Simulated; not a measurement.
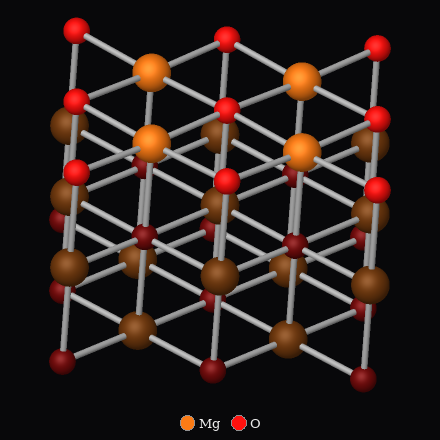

The system is S on a MgO(100) slab cut from the Fm-3m phase, its upper half relaxed before the scan (24 atoms of substrate and one adsorbate in a 2 × 2 cell); the picture shows it without the atoms that are moved over the map. 
- S is moved over the surface cell; relaxed at each place: the height of the adsorbate's atoms; substrate rigid; the origin of the map has the adsorbate above O21.
- Places are given modulo a cell vector. The map is drawn in real space over the plane of the surface.
- The grid has 8 × 8 points; 15 points were computed and 49 follow by symmetry.
- Places are given in fractions of the 1 × 1 surface cell.
- Energies: eV, counted from the lowest grid point.
- Energies and slopes of some neighbouring points disagree (a jump in structure or state, or too coarse a mesh). The magnetic moment jumps between some neighbouring points.
- All numbers below come from an electronic-structure code, DFT PBE, scalar-relativistic, plane waves, PAW. Settings: cutoff 420 eV, k-mesh 5×5×1, gaussian smearing 0.05 eV, spin-polarised.

Range: position of S25 along the first surface vector from 0.000 to 0.875; position of S25 along the second surface vector from 0.000 to 0.875.

What will the energy surface look like?

The lowest grid point is at the top site over a surface O atom, (0/8, 0/8) of the cell vectors. The highest grid point, the top site over a surface Mg atom, (4/8, 4/8) of the cell vectors, lies 1.25 eV above the lowest. At the lowest point the adsorbate has 1 O at 1.82 Å as nearest neighbours, at the highest 1 Mg at 2.58 Å. Its relaxed height above the top atom is 1.82 Å at the lowest and 2.53 Å at the highest point.

| second ↓, first → | 0/8 | 1/8 | 2/8 | 3/8 | 4/8 | 5/8 | 6/8 | 7/8 |
| --- | --- | --- | --- | --- | --- | --- | --- | --- |
| 7/8 | 0.05 | 0.15 | 0.59 | 1.01 | 0.97 | 1.01 | 0.59 | 0.15 |
| 6/8 | 0.38 | 0.59 | 1.09 | 1.09 | 1.09 | 1.09 | 1.09 | 0.59 |
| 5/8 | 1.05 | 1.01 | 1.09 | 1.17 | 1.20 | 1.17 | 1.09 | 1.01 |
| 4/8 | 0.91 | 0.97 | 1.09 | 1.20 | 1.25 | 1.20 | 1.09 | 0.97 |
| 3/8 | 1.05 | 1.01 | 1.09 | 1.17 | 1.20 | 1.17 | 1.09 | 1.01 |
| 2/8 | 0.38 | 0.59 | 1.09 | 1.09 | 1.09 | 1.09 | 1.09 | 0.59 |
| 1/8 | 0.05 | 0.15 | 0.59 | 1.01 | 0.97 | 1.01 | 0.59 | 0.15 |
| 0/8 | 0.00 | 0.05 | 0.38 | 1.05 | 0.91 | 1.05 | 0.38 | 0.05 |

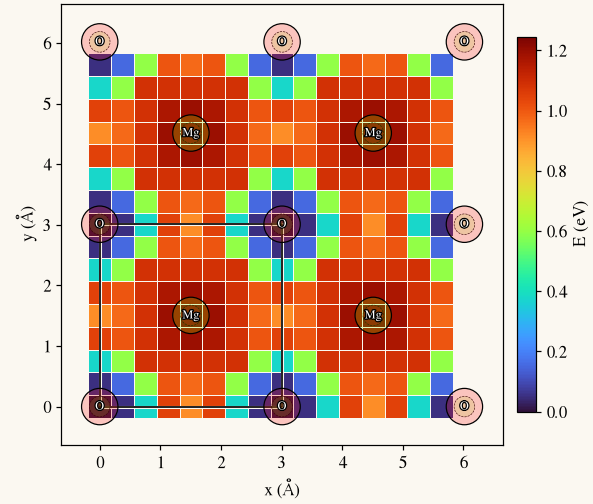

Drawn: one coloured cell a grid point, labelled circles for the atoms of the top layer and small ones for the second layer, the outline of one cell of the 2 × 2 shown.

Time for the 15 points that were run: 69 min on 8 threads of Arm Neoverse N1, with other jobs on the host.

PAW datasets: the set soft_1.
